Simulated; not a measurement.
Consider PaBr4 (I4_1/amd).

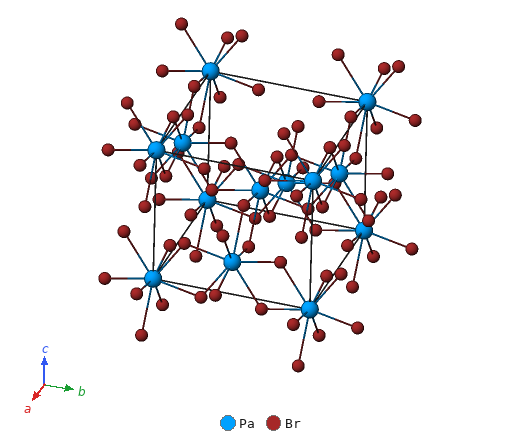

The structure (protactinium blue, bromine red). Some periodic images of atoms are drawn too.

```
Pa Br
1.0
    -4.41200    4.41200    3.97850
     4.41200   -4.41200    3.97850
     4.41200    4.41200   -3.97850
Pa Br
2 8
Direct
  0.00000 0.00000 0.00000
  0.75000 0.25000 0.50000
  0.23600 0.92900 0.30700
  0.67900 0.87200 0.19300
  0.62200 0.92900 0.69300
  0.67900 0.48600 0.80700
  0.51400 0.32100 0.19300
  0.07100 0.76400 0.69300
  0.12800 0.32100 0.80700
  0.07100 0.37800 0.30700
```

The cell and positions come from the Crystallography Open Database and are kept as given unless a step says otherwise. The program's search for lower electronic states was switched off, so nothing shows that the state found is the lowest. Spin-orbit coupling is left out unless a run names it. PAW set soft_2, made with PBE.

A constrained-RPA run (non-magnetic LDA; Pa f, bands v1 to c13, 2×2×2 mesh, medium accuracy) builds 14 functions on bands 0.62 eV wide, with 2.0 electrons in the window. The bare on-site interaction is 15.3 eV and the bare J 0.44 eV.

Estimate U, U′ and J.

On the Pa f shell, U = 3.42 eV (22 % of the bare value), U′ = 2.78 eV, J = 0.31 eV.

The parent state is non-magnetic and the interaction static (zero frequency); U depends on the window and the orbitals, so it belongs to this model alone. Spin-orbit coupling, which is strong for atoms this heavy, is left out. Coarse meshes can leave U off its limit, most where the target bands are metallic.

The run (SCF and constrained RPA, LDA, PaBr4, 10 atoms, k-mesh 4×4×4, cutoff 420 eV, screening k-mesh 2×2×2) took 3.8 min on 8 threads of Arm Neoverse V2, shared host.

[Paths, hosts, dates, memory and timing lines, banners, echoed tables and standing remarks are left out of the program output.]

[Logs are printed without paths, hosts, clocks, repeated set-up lines and the standing remarks that a program may print on its own settings, such as how far it seeks lower states.]

[Runs of the session that timed out or met a known fault of the program may be left out.]

[Hosts, paths, dates, database ids (printed as entryN), source tags and the programs' standing remarks are cut or masked in the printed files.]
